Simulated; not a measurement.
**Molecular dynamics of HfHSeF3 (part 1 of 2)**

The run: molecular dynamics of HfHSeF3, SMILES [F][Hf]([F])([F])[SeH]. Method and program: RKS BLYP/def2-SVP.

The geometry comes from this level: PBE0-D4/def2-TZVP.

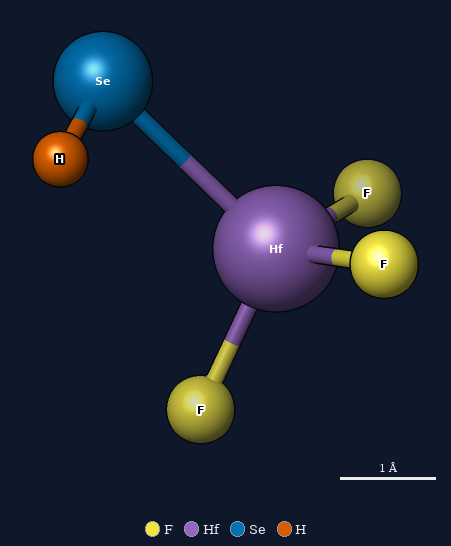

Figure 1. The starting structure (ball-and-stick view, seen at a tilt). Sticks mark near contacts.

Key numbers

```tsv
quantity	value
outcome	finished
mean temperature over the second half	949 K
trajectory	30 steps, 30 fs
ensemble	nvt_nose_hoover
temperature in the input	1500 K
time step	1 fs
potential energy (last step)	−74816.8466 eV
SCF solution under orbital rotations (last step)	stable
largest force (length of the vector) (last step)	2.727 eV/Å
dipole moment (last step)	1.41 D
hardware	4 threads of Arm Neoverse V2, 23 GiB of memory available, shared host
wall time	35 s (CPU time 2.1 min)
peak memory	0.41 GiB
```

Remarks

So short a trajectory is not equilibrated. The temperature stays far from the 1500 K of the thermostat over the second half: the run isn't equilibrated.

Input file
```yaml
crystal:
  periodic: [false, false, false]
  atoms:
    - {symbol: F, position_ang: [-0.806586, -1.369732, 1.296832]}
    - {symbol: Hf, position_ang: [0.322375, -0.500380, 0.049301]}
    - {symbol: F, position_ang: [2.143708, -0.779863, 0.471131]}
    - {symbol: F, position_ang: [-0.094853, -1.181914, -1.667648]}
    - {symbol: Se, position_ang: [-0.081318, 2.044838, 0.112318]}
    - {symbol: H, position_ang: [-1.483315, 1.787061, -0.261934]}
basis:
  gaussian: {orbitals: def2-SVP}
hamiltonian: {xc: {name: BLYP}}
md: {timestep: 1 fs, n_steps: 30, ensemble: nvt_nose_hoover, temperature: 1500, initial_velocities: maxwell_boltzmann, seed: 601}
```

Launch command:
```bash
dft run in.yaml --threads 4 --pin off --events-out ev --progress --plain --max-ram 10444MiB
```

Output
```
Functional definition: BLYP
  name "BLYP"
  cite "Becke, Phys. Rev. A 38, 3098 (1988) doi:10.1103/PhysRevA.38.3098"
  cite "Lee, Yang & Parr, Phys. Rev. B 37, 785 (1988) doi:10.1103/PhysRevB.37.785"
  parameter beta = 0.0042
  parameter a = 0.04918
  parameter b = 0.132
  parameter c = 0.2533
  parameter d = 0.349
  exchange = b88_x(beta = beta)
  correlation = lyp_c(a = a, b = b, c = c, d = d)
1162 factors; their error is unknown
mean field evaluation 1: about -74810.7370 eV, gradient 6.4e1 eV
mean field evaluation 2: about -74739.8735 eV, gradient 2.2e2 eV
mean field evaluation 4: about -74817.1768 eV, gradient 7.0e0 eV
mean field evaluation 8: about -74817.2982 eV, gradient 2.4e-1 eV
mean field evaluation 16: about -74817.1287 eV, gradient 9.7e-4 eV
mean field -74817.12874991 eV, -2749.4787686880 hartree, gradient 3.0e-5 eV, S^2 0.000000; 0 other end points of the search recorded, 0 dependent functions left out
the calculation of the forces begins
reference -74817.12914253 eV, -2749.4787831163 hartree; 37, 37 occupied and 74, 74 virtual orbitals, 1162 factors
md step     0: t =     0.00 fs  T =  1500.0 K  F+E_penalty+E_count = -74817.12874991 eV  E_kin = 0.775560 eV  conserved = -74816.35318992 eV  (29 SCF iters)
these checks for a lower state are left out or cut short: starts, cluster_reference, orbital_swaps, neighbouring_geometries, increment
1162 factors; their error is unknown
mean field -74817.13035606 eV, -2749.4788277130 hartree, gradient 1.4e-5 eV, S^2 0.000000; 0 other end points of the search recorded, 0 dependent functions left out
the calculation of the forces begins
reference -74817.13074885 eV, -2749.4788421476 hartree; 37, 37 occupied and 74, 74 virtual orbitals, 1162 factors
md step     1: t =     1.00 fs  T =  1502.7 K  F+E_penalty+E_count = -74817.13035606 eV  E_kin = 0.776951 eV  conserved = -74816.35340496 eV  (31 SCF iters)
[... from here on the SCF iterations and repeated set-up lines of each step are left out, up to the last step ...]
md step     2: t =     2.00 fs  T =  1476.6 K  F+E_penalty+E_count = -74817.11682648 eV  E_kin = 0.763438 eV  conserved = -74816.35338893 eV  (31 SCF iters)
md step     3: t =     3.00 fs  T =  1422.3 K  F+E_penalty+E_count = -74817.08854215 eV  E_kin = 0.735405 eV  conserved = -74816.35313962 eV  (31 SCF iters)
md step     4: t =     4.00 fs  T =  1347.5 K  F+E_penalty+E_count = -74817.04945298 eV  E_kin = 0.696690 eV  conserved = -74816.35277558 eV  (31 SCF iters)
md step     5: t =     5.00 fs  T =  1262.8 K  F+E_penalty+E_count = -74817.00530412 eV  E_kin = 0.652906 eV  conserved = -74816.35243432 eV  (32 SCF iters)
md step     6: t =     6.00 fs  T =  1178.5 K  F+E_penalty+E_count = -74816.96148085 eV  E_kin = 0.609349 eV  conserved = -74816.35221024 eV  (33 SCF iters)
md step     7: t =     7.00 fs  T =  1101.5 K  F+E_penalty+E_count = -74816.92149409 eV  E_kin = 0.569502 eV  conserved = -74816.35213476 eV  (32 SCF iters)
md step     8: t =     8.00 fs  T =  1033.8 K  F+E_penalty+E_count = -74816.88648071 eV  E_kin = 0.534538 eV  conserved = -74816.35217446 eV  (33 SCF iters)
md step     9: t =     9.00 fs  T =   974.5 K  F+E_penalty+E_count = -74816.85577069 eV  E_kin = 0.503881 eV  conserved = -74816.35223780 eV  (33 SCF iters)
md step    10: t =    10.00 fs  T =   921.9 K  F+E_penalty+E_count = -74816.82835758 eV  E_kin = 0.476638 eV  conserved = -74816.35221188 eV  (33 SCF iters)
md step    11: t =    11.00 fs  T =   876.6 K  F+E_penalty+E_count = -74816.80462523 eV  E_kin = 0.453245 eV  conserved = -74816.35204560 eV  (33 SCF iters)
md step    12: t =    12.00 fs  T =   843.4 K  F+E_penalty+E_count = -74816.78705217 eV  E_kin = 0.436090 eV  conserved = -74816.35182991 eV  (33 SCF iters)
md step    13: t =    13.00 fs  T =   828.0 K  F+E_penalty+E_count = -74816.77878834 eV  E_kin = 0.428132 eV  conserved = -74816.35175827 eV  (33 SCF iters)
md step    14: t =    14.00 fs  T =   832.1 K  F+E_penalty+E_count = -74816.78080389 eV  E_kin = 0.430236 eV  conserved = -74816.35194171 eV  (33 SCF iters)
md step    15: t =    15.00 fs  T =   850.4 K  F+E_penalty+E_count = -74816.79028299 eV  E_kin = 0.439694 eV  conserved = -74816.35227795 eV  (33 SCF iters)
md step    16: t =    16.00 fs  T =   873.4 K  F+E_penalty+E_count = -74816.80209575 eV  E_kin = 0.451595 eV  conserved = -74816.35255050 eV  (33 SCF iters)
md step    17: t =    17.00 fs  T =   893.2 K  F+E_penalty+E_count = -74816.81197755 eV  E_kin = 0.461811 eV  conserved = -74816.35262596 eV  (54 SCF iters)
md step    18: t =    18.00 fs  T =   907.0 K  F+E_penalty+E_count = -74816.81859063 eV  E_kin = 0.468979 eV  conserved = -74816.35252626 eV  (33 SCF iters)
md step    19: t =    19.00 fs  T =   917.4 K  F+E_penalty+E_count = -74816.82329285 eV  E_kin = 0.474344 eV  conserved = -74816.35236292 eV  (33 SCF iters)
md step    20: t =    20.00 fs  T =   928.7 K  F+E_penalty+E_count = -74816.82847229 eV  E_kin = 0.480183 eV  conserved = -74816.35224771 eV  (33 SCF iters)
md step    21: t =    21.00 fs  T =   944.0 K  F+E_penalty+E_count = -74816.83578842 eV  E_kin = 0.488089 eV  conserved = -74816.35224705 eV  (33 SCF iters)
md step    22: t =    22.00 fs  T =   963.0 K  F+E_penalty+E_count = -74816.84511399 eV  E_kin = 0.497934 eV  conserved = -74816.35236583 eV  (33 SCF iters)
md step    23: t =    23.00 fs  T =   982.1 K  F+E_penalty+E_count = -74816.85446221 eV  E_kin = 0.507789 eV  conserved = -74816.35254748 eV  (33 SCF iters)
md step    24: t =    24.00 fs  T =   995.8 K  F+E_penalty+E_count = -74816.86092013 eV  E_kin = 0.514847 eV  conserved = -74816.35268368 eV  (33 SCF iters)
md step    25: t =    25.00 fs  T =  1000.1 K  F+E_penalty+E_count = -74816.86235286 eV  E_kin = 0.517079 eV  conserved = -74816.35266496 eV  (33 SCF iters)
md step    26: t =    26.00 fs  T =   995.6 K  F+E_penalty+E_count = -74816.85904309 eV  E_kin = 0.514778 eV  conserved = -74816.35247339 eV  (33 SCF iters)
md step    27: t =    27.00 fs  T =   987.7 K  F+E_penalty+E_count = -74816.85386267 eV  E_kin = 0.510670 eV  conserved = -74816.35224854 eV  (33 SCF iters)
md step    28: t =    28.00 fs  T =   982.3 K  F+E_penalty+E_count = -74816.85013314 eV  E_kin = 0.507868 eV  conserved = -74816.35220043 eV  (33 SCF iters)
md step    29: t =    29.00 fs  T =   980.6 K  F+E_penalty+E_count = -74816.84855122 eV  E_kin = 0.506999 eV  conserved = -74816.35240123 eV  (33 SCF iters)
these checks for a lower state are left out or cut short: starts, cluster_reference, orbital_swaps, neighbouring_geometries, increment
1162 factors; their error is unknown
mean field evaluation 256: about -74816.8462 eV, gradient 4.9e-4 eV
mean field -74816.84615583 eV, -2749.4683835471 hartree, gradient 9.3e-6 eV, S^2 0.000000; 0 other end points of the search recorded, 0 dependent functions left out
the calculation of the forces begins
reference -74816.84655089 eV, -2749.4683980651 hartree; 37, 37 occupied and 74, 74 virtual orbitals, 1162 factors
1162 factors; their error is unknown
mean field -74816.84615583 eV, -2749.4683835471 hartree, gradient 1.1e-5 eV, S^2 0.000000; 1 other end points of the search recorded, 0 dependent functions left out
the calculation of the forces begins
reference -74816.84655089 eV, -2749.4683980651 hartree; 37, 37 occupied and 74, 74 virtual orbitals, 1162 factors
md step    30: t =    30.00 fs  T =   977.2 K  F+E_penalty+E_count = -74816.84615583 eV  E_kin = 0.505254 eV  conserved = -74816.35270018 eV  (53 SCF iters)
```

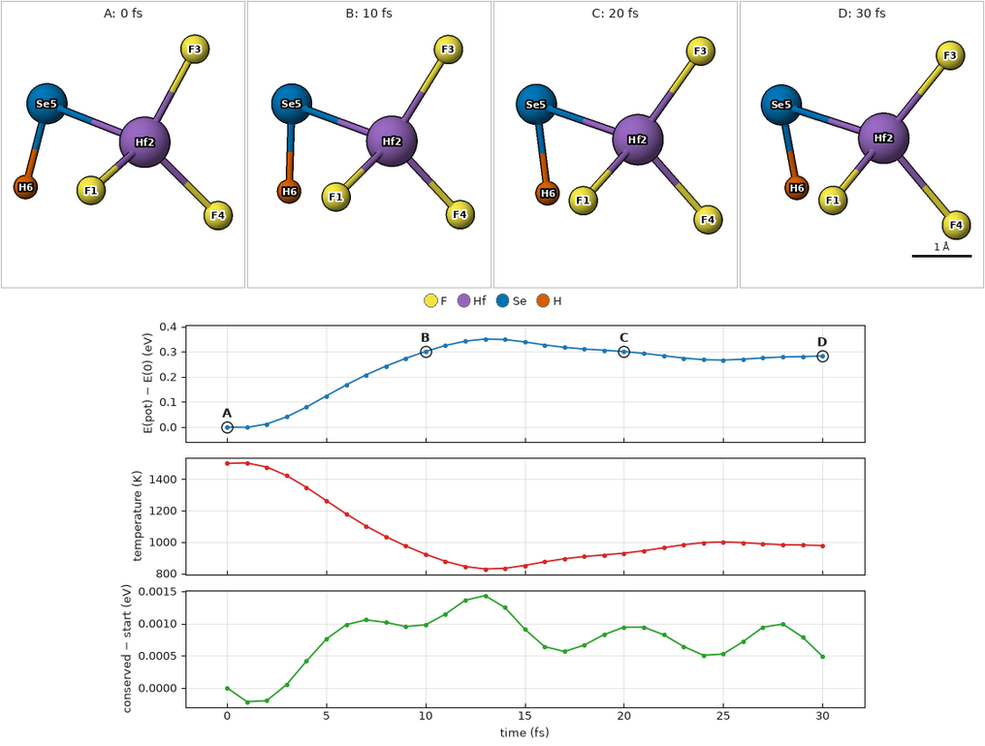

Figure 2. Frames of the molecular dynamics (ball-and-stick, seen at a tilt) above the curves, on which the letters mark them. The trajectory kept here has 31 frames over 30 fs. The temperature starts at 1500 K, ranges from 828 to 1503 K and averages 949 K over the second half. The potential energy ends 0.283 eV above its first value. The conserved quantity stays within 0.0016 eV. After an unweighted best fit of the last frame on the first, the root-mean-square displacement is 0.24 Å.

```
Total energy: -74816.84655089 eV, -2749.4683980651 hartree
Atom 0 at    -0.932888    -1.435067     1.162592 Å, force     0.701166     0.560277    -0.104635 eV/Å
Atom 1 at     0.375491    -0.483642     0.081085 Å, force    -1.070898    -1.721964    -1.822902 eV/Å
Atom 2 at     2.203877    -1.086580     0.365247 Å, force    -0.609252     0.435322     0.124586 eV/Å
Atom 3 at    -0.228557    -1.311377    -1.660284 Å, force     0.806199     1.230840     1.806040 eV/Å
Atom 4 at    -0.156659     2.128911     0.103706 Å, force     0.476027    -0.476394     0.177925 eV/Å
Atom 5 at    -1.219570     1.689084    -0.828214 Å, force    -0.303242    -0.028082    -0.181015 eV/Å
Dipole moment:     0.089281     0.254730     0.115478 e Å
```

Trajectory as extended XYZ (Å, eV, eV/Å), 31 frames, from step=0 to step=30
```
6
Properties=species:S:1:pos:R:3:forces:R:3 step=0 time_fs=0.0 energy=-74817.12875 temperature=1500.0
F    -0.8066   -1.3697    1.2968   -0.5538  -0.3904   0.5831
Hf    0.3224   -0.5004    0.0493   -0.0023   0.3906   0.0224
F     2.1437   -0.7799    0.4711    0.8582  -0.1069   0.2009
F    -0.0949   -1.1819   -1.6676   -0.2186  -0.3021  -0.8121
Se   -0.0813    2.0448    0.1123    0.3265   0.4636   0.1131
H    -1.4833    1.7871   -0.2619   -0.4100  -0.0548  -0.1073
6
Properties=species:S:1:pos:R:3:forces:R:3 step=1 time_fs=1.0 energy=-74817.13036 temperature=1502.7
F    -0.8181   -1.3779    1.2988   -0.3061  -0.1963   0.3122
Hf    0.3241   -0.4995    0.0480   -0.0249   0.3476   0.7351
F     2.1487   -0.7916    0.4682    0.7252  -0.0863   0.1616
F    -0.0956   -1.1813   -1.6524   -0.3088  -0.4414  -1.2018
Se   -0.0836    2.0479    0.1123    0.0836   0.3763   0.0383
H    -1.4863    1.7607   -0.2878   -0.1690   0.0001  -0.0454
6
Properties=species:S:1:pos:R:3:forces:R:3 step=2 time_fs=2.0 energy=-74817.11683 temperature=1476.6
F    -0.8297   -1.3861    1.3009   -0.0678  -0.0102   0.0569
Hf    0.3259   -0.4986    0.0466   -0.0260   0.3141   1.4357
F     2.1542   -0.8033    0.4653    0.5822  -0.0621   0.1205
F    -0.0965   -1.1809   -1.6378   -0.4023  -0.5844  -1.5932
Se   -0.0858    2.0509    0.1122   -0.1836   0.2736  -0.0531
H    -1.4909    1.7343   -0.3141    0.0975   0.0691   0.0333
6
Properties=species:S:1:pos:R:3:forces:R:3 step=3 time_fs=3.0 energy=-74817.08854 temperature=1422.3
F    -0.8414   -1.3944    1.3031    0.1574   0.1654  -0.1796
Hf    0.3277   -0.4977    0.0454   -0.0069   0.2885   2.1088
F     2.1599   -0.8151    0.4624    0.4321  -0.0348   0.0788
F    -0.0977   -1.1808   -1.6240   -0.4966  -0.7269  -1.9756
Se   -0.0880    2.0540    0.1122   -0.4210   0.1667  -0.1450
H    -1.4946    1.7086   -0.3401    0.3349   0.1412   0.1125
6
Properties=species:S:1:pos:R:3:forces:R:3 step=4 time_fs=4.0 energy=-74817.04945 temperature=1347.5
F    -0.8530   -1.4025    1.3052    0.3674   0.3289  -0.3950
Hf    0.3295   -0.4968    0.0443    0.0294   0.2674   2.7388
F     2.1658   -0.8269    0.4596    0.2776  -0.0046   0.0374
F    -0.0990   -1.1810   -1.6111   -0.5885  -0.8637  -2.3363
Se   -0.0903    2.0571    0.1121   -0.5938   0.0661  -0.2236
H    -1.4950    1.6843   -0.3651    0.5078   0.2059   0.1787
6
Properties=species:S:1:pos:R:3:forces:R:3 step=5 time_fs=5.0 energy=-74817.00530 temperature=1262.8
F    -0.8644   -1.4105    1.3070    0.5609   0.4797  -0.5886
Hf    0.3312   -0.4959    0.0433    0.0786   0.2458   3.3102
F     2.1718   -0.8388    0.4569    0.1215   0.0280  -0.0028
F    -0.1007   -1.1817   -1.5995   -0.6744  -0.9888  -2.6618
Se   -0.0927    2.0602    0.1120   -0.6852  -0.0200  -0.2794
H    -1.4906    1.6619   -0.3883    0.5987   0.2553   0.2224
6
Properties=species:S:1:pos:R:3:forces:R:3 step=6 time_fs=6.0 energy=-74816.96148 temperature=1178.5
F    -0.8756   -1.4183    1.3086    0.7374   0.6174  -0.7601
Hf    0.3330   -0.4950    0.0425    0.1351   0.2178   3.8084
F     2.1780   -0.8506    0.4541   -0.0340   0.0625  -0.0410
F    -0.1027   -1.1829   -1.5892   -0.7506  -1.0960  -2.9383
Se   -0.0952    2.0634    0.1119   -0.6904  -0.0856  -0.3062
H    -1.4805    1.6420   -0.4094    0.6024   0.2839   0.2372
```
